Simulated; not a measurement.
# Field-gradient calculation of FeSi (part 1 of 2)

System: FeSi (P2₁3, 8 atoms in the cell).
Method: DFT, PBE, plane waves, PAW, spin-polarised.

The structure derives from an entry of the Crystallography Open Database. Figures and captions count atoms from 1; the log counts them from 0 in places.

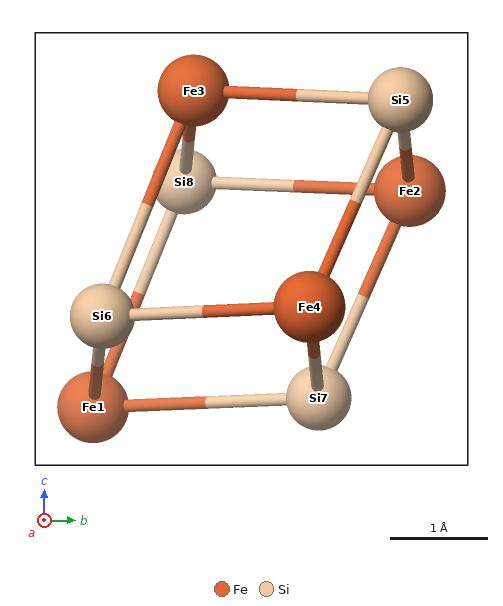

Figure 1. The input geometry (ball-and-stick view of the cell of the calculation, along the a axis; atoms are numbered from 1 in the order of the input).

Input
```yaml
crystal:
  lattice:
    - [4.467, 0.0, 0.0]
    - [0.0, 4.467, 0.0]
    - [0.0, 0.0, 4.467]
  atoms:
    - { symbol: Fe, position: [0.134, 0.134, 0.134], spin: 3.0 }
    - { symbol: Fe, position: [0.366, 0.866, 0.634], spin: 3.0 }
    - { symbol: Fe, position: [0.634, 0.366, 0.866], spin: 3.0 }
    - { symbol: Fe, position: [0.866, 0.634, 0.366], spin: 3.0 }
    - { symbol: Si, position: [0.8445, 0.8445, 0.8445] }
    - { symbol: Si, position: [0.6555, 0.1555, 0.3445] }
    - { symbol: Si, position: [0.3445, 0.6555, 0.1555] }
    - { symbol: Si, position: [0.1555, 0.3445, 0.6555] }
  symmetry: { detect: false }
magnetization:
  spin_polarized: true
kpoints:
  mp_grid: { grid: [10, 10, 10] }
scf:
  occupations: { method: fermi_dirac, width: 0.05 }
  mixing: { algorithm: broyden, beta: 0.9 }
hamiltonian:
  xc: pbe
  pseudopotentials: { kind: paw }
output:
  forces: true
  stress: true
  populations: true
  efg: { quadrupole_moments_barn: { Fe: 0.16 }, contact_densities: true }
```

Hardware: 4 threads of Arm Neoverse V1, 24 GiB of memory available, shared host.

Launch command:
```bash
dft run input.yaml --threads 4 --pin off --max-ram 8192MiB --backend cpu --events-out ev --progress --plain --runs-dir out
```

Output
```
Engine: dft, aarch64-unknown-linux-gnu
Pseudopotentials: kind: paw
Pseudopotential: Fe, paw, valence charge 16, recommended cutoff 420 eV (normal), Fe.paw
Pseudopotential: Si, paw, valence charge 4, recommended cutoff 420 eV (normal), Si.paw
Functional definition: PBE
  parameter kappa = 0.804
  parameter beta = 0.06672455060314922
  exchange = pbe_x(kappa = kappa, mu = beta*pi^2/3)
  correlation = pbe_c(beta = beta)
Crystal: 8 atoms, lattice volume = 89.135 Å³
Basis set: ecut = 420 eV, 1743 PW (Γ), exchange–correlation on 60×60×60 points (8 copies of the dense FFT grid, shifted against one another)
Bands: 56, of which v1, the nominal top of the filled ones, is band 40 counted from 1 (39 counted from 0)
Symmetry: 1 space group operations
k-points: 504 of 1000 (time reversal used)
Non-local potential: Fe, projectors of the file, l = 0: 3, l = 1: 2, l = 2: 3, l = 3: 1
Non-local potential: Si, projectors of the file, l = 0: 2, l = 1: 2, l = 2: 2
PAW form: soft (Blöchl's): semilocal exchange-correlation on the pseudo side does not see the compensation charge
PAW one-centre angular grid: Fe, 590 points (default); XC on 64 Gauss nodes
PAW one-centre angular grid: Si, 110 points (default); XC on 64 Gauss nodes
Initial density: superposition of atomic densities (chi_scale 0.1, normalization cell)
Starting moments: Σ|m| = 12 μB on 4 of 8 sites
Initial wavefunctions: pseudopotential atomic-orbital guess
Functional: x = pbe(κ = 0.804, μ = 0.2195149727645171), c = pbe(β = 0.06672455060314922)
SCF iter   1: F=—  HF=-20467.163330 eV  |F-HF|=—  |Δ(HF+E_count)|=         —  Δρ=2.12e-1 (↑2.12e-1 ↓6.97e-2)  dr2=1.76e1  dr2_m=1.48e1  M=4.086 μB ∫|m|=5.285 μB  β_m=1.00  ethr=3.10e-3  ⟨swp⟩=7.0  Hψ=223688  notcnv=0  defer=103
Mixer restart at iter 1: flushing history
preconditioner: auto → Kerker (q_TF=auto, 2.680 Å⁻¹)  [metal: Δε(μ)=0.000 eV  Ē_g=8.026 eV  σ=0.050 eV  W_gap=0.00  n_scr=26 (ndim 8)  ℏωp=27.2 eV  f_vac=0.000  D(μ)=5.13/eV (n_scr^D=56)]
spin=Collinear: Kerker preconditioning applied to the charge; magnetization (m = ρ↑ − ρ↓) channel mixes plain (no charge-response kernel on spin).
SCF iter   2: F=—  HF=-20463.097190 eV  |F-HF|=—  |Δ(HF+E_count)|=    4.07e0  Δρ=1.29e-1 (↑1.29e-1 ↓5.45e-2)  dr2=1.81e1  dr2_m=1.31e0  M=5.409 μB ∫|m|=6.899 μB  β_m=1.00  ethr=3.10e-3  ⟨swp⟩=4.0  Hψ=153124  notcnv=0  defer=6301  κ⁻¹=1.0e0(r=1)
SCF iter   3: F=—  HF=-20466.177349 eV  |F-HF|=—  |Δ(HF+E_count)|=    3.08e0  Δρ=2.57e-2 (↑2.57e-2 ↓2.45e-2)  dr2=5.59e-1  dr2_m=4.21e-1  M=4.034 μB ∫|m|=5.202 μB  β_m=1.00  ethr=3.10e-3  ⟨swp⟩=3.9  Hψ=145063  notcnv=0  defer=5151  κ⁻¹=7.1e-3(r=2)
SCF iter   4: F=—  HF=-20468.510607 eV  |F-HF|=—  |Δ(HF+E_count)|=    2.33e0  Δρ=3.01e-2 (↑2.50e-2 ↓3.01e-2)  dr2=2.80e0  dr2_m=5.42e-3  M=4.002 μB ∫|m|=5.038 μB  β_m=1.00  ethr=6.99e-4  ⟨swp⟩=2.5  Hψ=120057  notcnv=0  defer=6362  κ⁻¹=2.7e-4(r=3)
SCF iter   5: F=—  HF=-20468.119236 eV  |F-HF|=—  |Δ(HF+E_count)|=   3.91e-1  Δρ=3.77e-2 (↑2.93e-2 ↓3.77e-2)  dr2=3.98e0  dr2_m=1.51e-2  M=4.061 μB ∫|m|=5.162 μB  β_m=1.00  ethr=6.99e-4  ⟨swp⟩=2.7  Hψ=88992  notcnv=0  defer=6542  κ⁻¹=1.9e-4(r=4)
SCF iter   6: F=—  HF=-20469.382831 eV  |F-HF|=—  |Δ(HF+E_count)|=    1.26e0  Δρ=6.24e-2 (↑6.24e-2 ↓1.40e-2)  dr2=1.89e0  dr2_m=1.04e0  M=1.920 μB ∫|m|=2.582 μB  β_m=1.00  ethr=6.99e-4  ⟨swp⟩=4.0  Hψ=138433  notcnv=0  defer=6529  κ⁻¹=1.4e-5(r=5)
SCF iter   7: F=—  HF=-20469.255831 eV  |F-HF|=—  |Δ(HF+E_count)|=   1.27e-1  Δρ=4.57e-2 (↑4.57e-2 ↓1.42e-2)  dr2=7.57e-1  dr2_m=6.80e-1  M=1.858 μB ∫|m|=2.504 μB  β_m=1.00  ethr=6.99e-4  ⟨swp⟩=2.2  Hψ=83725  notcnv=0  defer=6457  κ⁻¹=1.2e-5(r=6)
SCF iter   8: F=—  HF=-20469.212056 eV  |F-HF|=—  |Δ(HF+E_count)|=   4.38e-2  Δρ=2.36e-2 (↑2.36e-2 ↓1.57e-2)  dr2=5.22e-2  dr2_m=3.07e-1  M=1.723 μB ∫|m|=2.299 μB  β_m=1.00  ethr=6.99e-4  ⟨swp⟩=3.1  Hψ=101432  notcnv=0  defer=6373  κ⁻¹=1.1e-6(r=7)
SCF iter   9: F=—  HF=-20469.230756 eV  |F-HF|=—  |Δ(HF+E_count)|=   1.87e-2  Δρ=2.25e-2 (↑2.25e-2 ↓1.70e-2)  dr2=2.72e-2  dr2_m=3.10e-1  M=1.159 μB ∫|m|=1.614 μB  β_m=1.00  ethr=6.52e-5  ⟨swp⟩=1.7  Hψ=73645  notcnv=0  defer=6256  κ⁻¹=4.9e-7(r=8)
SCF iter  10: F=—  HF=-20469.244040 eV  |F-HF|=—  |Δ(HF+E_count)|=   1.33e-2  Δρ=2.28e-2 (↑2.28e-2 ↓1.68e-2)  dr2=3.12e-2  dr2_m=3.14e-1  M=0.832 μB ∫|m|=1.213 μB  β_m=1.00  ethr=3.40e-5  ⟨swp⟩=1.5  Hψ=58542  notcnv=0  defer=6256  κ⁻¹=1.4e-7(r=8)
SCF iter  11: F=—  HF=-20469.235147 eV  |F-HF|=—  |Δ(HF+E_count)|=   8.89e-3  Δρ=2.22e-2 (↑2.22e-2 ↓1.74e-2)  dr2=2.17e-2  dr2_m=3.13e-1  M=1.025 μB ∫|m|=1.453 μB  β_m=1.00  ethr=3.40e-5  ⟨swp⟩=1.7  Hψ=65513  notcnv=0  defer=6256  κ⁻¹=6.0e-8(r=8)
SCF iter  12: F=—  HF=-20469.238503 eV  |F-HF|=—  |Δ(HF+E_count)|=   3.36e-3  Δρ=1.67e-2 (↑1.44e-2 ↓1.67e-2)  dr2=1.14e-2  dr2_m=1.88e-1  M=-0.238 μB ∫|m|=0.432 μB  β_m=1.00  ethr=2.71e-5  ⟨swp⟩=2.7  Hψ=114753  notcnv=0  defer=6256  κ⁻¹=7.2e-8(r=8)
SCF iter  13: F=—  HF=-20469.195226 eV  |F-HF|=—  |Δ(HF+E_count)|=         —  Δρ=2.42e-2 (↑2.42e-2 ↓2.40e-2)  dr2=9.17e-2  dr2_m=3.66e-1  M=-1.318 μB ∫|m|=1.818 μB  β_m=1.00  ethr=1.43e-5  ⟨swp⟩=2.1  Hψ=114360  notcnv=0  defer=6002
Mixer restart at iter 13: flushing history
SCF iter  14: F=—  HF=-20469.235859 eV  |F-HF|=—  |Δ(HF+E_count)|=   4.06e-2  Δρ=1.84e-2 (↑1.47e-2 ↓1.84e-2)  dr2=9.81e-3  dr2_m=2.23e-1  M=-0.677 μB ∫|m|=1.034 μB  β_m=1.00  ethr=6.25e-5  ⟨swp⟩=2.0  Hψ=104954  notcnv=0  defer=6002
SCF iter  15: F=—  HF=-20469.243018 eV  |F-HF|=—  |Δ(HF+E_count)|=   7.16e-3  Δρ=1.25e-2 (↑1.25e-2 ↓9.39e-3)  dr2=6.65e-3  dr2_m=9.59e-2  M=-0.286 μB ∫|m|=0.506 μB  β_m=1.00  ethr=1.23e-5  ⟨swp⟩=2.0  Hψ=104938  notcnv=0  defer=6002  κ⁻¹=1.0e0(r=1)
SCF iter  16: F=—  HF=-20469.255361 eV  |F-HF|=—  |Δ(HF+E_count)|=   1.23e-2  Δρ=6.04e-3 (↑4.01e-3 ↓6.04e-3)  dr2=5.04e-2  dr2_m=1.06e-3  M=-0.037 μB ∫|m|=0.087 μB  β_m=1.00  ethr=8.32e-6  ⟨swp⟩=2.5  Hψ=120179  notcnv=0  defer=6021  κ⁻¹=3.3e-1(r=2)
SCF iter  17: F=—  HF=-20469.234397 eV  |F-HF|=—  |Δ(HF+E_count)|=   2.10e-2  Δρ=2.90e-3 (↑2.29e-3 ↓2.90e-3)  dr2=4.69e-4  dr2_m=5.25e-3  M=0.031 μB ∫|m|=0.053 μB  β_m=0.90  ethr=8.32e-6  ⟨swp⟩=2.2  Hψ=112190  notcnv=0  defer=5941  κ⁻¹=7.8e-3(r=3)
SCF iter  18: F=—  HF=-20469.234415 eV  |F-HF|=—  |Δ(HF+E_count)|=   1.79e-5  Δρ=7.52e-4 (↑7.52e-4 ↓6.64e-4)  dr2=1.34e-5  dr2_m=4.05e-4  M=-0.018 μB ∫|m|=0.035 μB  β_m=1.00  ethr=5.86e-7  ⟨swp⟩=2.0  Hψ=89535  notcnv=0  defer=5941  κ⁻¹=3.4e-4(r=4)
SCF iter  19: F=—  HF=-20469.234410 eV  |F-HF|=—  |Δ(HF+E_count)|=   4.87e-6  Δρ=1.45e-4 (↑1.23e-4 ↓1.45e-4)  dr2=9.54e-6  dr2_m=9.70e-6  M=0.002 μB ∫|m|=0.003 μB  β_m=1.00  ethr=1.67e-8  ⟨swp⟩=2.4  Hψ=100610  notcnv=0  defer=5941  κ⁻¹=1.0e-4(r=5)
SCF iter  20: F=—  HF=-20469.234410 eV  |F-HF|=—  |Δ(HF+E_count)|=   2.09e-7  Δρ=1.53e-4 (↑1.31e-4 ↓1.53e-4)  dr2=2.77e-6  dr2_m=1.51e-5  M=0.002 μB ∫|m|=0.004 μB  β_m=1.00  ethr=1.19e-8  ⟨swp⟩=2.0  Hψ=92955  notcnv=0  defer=5941  κ⁻¹=9.5e-6(r=6)
SCF iter  21: F=—  HF=-20469.234409 eV  |F-HF|=—  |Δ(HF+E_count)|=   9.28e-7  Δρ=3.46e-5 (↑3.46e-5 ↓2.00e-5)  dr2=1.59e-7  dr2_m=5.82e-7  M=0.000 μB ∫|m|=0.001 μB  β_m=1.00  ethr=3.47e-9  ⟨swp⟩=2.2  Hψ=96743  notcnv=0  defer=5941  κ⁻¹=1.5e-6(r=7)
SCF iter  22: F=—  HF=-20469.234409 eV  |F-HF|=—  |Δ(HF+E_count)|=   2.58e-9  Δρ=9.81e-6 (↑5.30e-6 ↓9.81e-6)  dr2=4.56e-8  dr2_m=3.36e-8  M=-0.000 μB ∫|m|=0.000 μB  β_m=1.00  ethr=1.99e-10  ⟨swp⟩=2.8  Hψ=96932  notcnv=0  defer=5941  κ⁻¹=1.0e-7(r=8)
SCF iter  23: F=—  HF=-20469.234409 eV  |F-HF|=—  |Δ(HF+E_count)|=   1.53e-8  Δρ=2.79e-6 (↑2.79e-6 ↓2.68e-6)  dr2=2.03e-8  dr2_m=1.37e-9  M=-0.000 μB ∫|m|=0.000 μB  β_m=1.00  ethr=5.69e-11  ⟨swp⟩=2.4  Hψ=85488  notcnv=0  defer=5941  κ⁻¹=7.3e-9(r=8)
SCF iter  24: F=—  HF=-20469.234409 eV  |F-HF|=—  |Δ(HF+E_count)|=   2.57e-9  Δρ=1.92e-6 (↑1.92e-6 ↓1.65e-6)  dr2=1.14e-8  dr2_m=9.93e-11  M=-0.000 μB ∫|m|=0.000 μB  β_m=1.00  ethr=2.54e-11  ⟨swp⟩=1.5  Hψ=57807  notcnv=0  defer=5941  κ⁻¹=3.0e-9(r=8)
SCF iter  25: F=—  HF=-20469.234409 eV  |F-HF|=—  |Δ(HF+E_count)|=   1.80e-9  Δρ=1.07e-6 (↑1.07e-6 ↓8.46e-7)  dr2=2.79e-9  dr2_m=3.20e-11  M=-0.000 μB ∫|m|=0.000 μB  β_m=0.90  ethr=1.42e-11  ⟨swp⟩=2.0  Hψ=72432  notcnv=0  defer=5941  κ⁻¹=2.2e-8(r=8)
SCF iter  26: F=—  HF=-20469.234409 eV  |F-HF|=—  |Δ(HF+E_count)|=   3.89e-9  Δρ=4.97e-6 (↑4.93e-6 ↓4.97e-6)  dr2=1.04e-7  dr2_m=4.26e-12  M=-0.000 μB ∫|m|=0.000 μB  β_m=0.90  ethr=3.48e-12  ⟨swp⟩=2.0  Hψ=96976  notcnv=0  defer=5941  κ⁻¹=1.2e-7(r=8)
SCF iter  27: F=-20469.234409 eV  HF=-20469.234409 eV  |F-HF|=5.82e-9  |Δ(HF+E_count)|=   3.75e-9  Δρ=1.20e-6 (↑1.16e-6 ↓1.20e-6)  dr2=5.99e-9  dr2_m=6.73e-13  M=0.000 μB ∫|m|=0.000 μB  ethr=3.48e-12  ⟨swp⟩=7.1  Hψ=187846  notcnv=0
SCF 1 converged in 27 iterations: F = -20469.234409 eV  dr2 = 5.99e-9
  greatest PAW one-centre occupation: 1.000 electrons in one spin orbital (limit 2), on the Fe atom at site 2 (counted from 0), in its partial waves of l = 0
Initial density: read from a saved state, or passed on in memory by an earlier SCF of this step, an earlier step, the calling program or the single point that the run made first
Starting moments: Σ|m| = 12 μB on 4 of 8 sites; this step starts from the density that it was given
Initial wavefunctions: those read from a saved state, or passed on in memory by an earlier step or the calling program
iter 1 solved again at ethr=7.47e-12 eV; its pass at ethr=1.25e-6 eV (dr2=5.98e-9 eV) is discarded
```

Cost: the run behind this (8 atoms in its input) took 12 min of wall time on 4 threads of Arm Neoverse V1. The machine was shared, and the program was a development build.
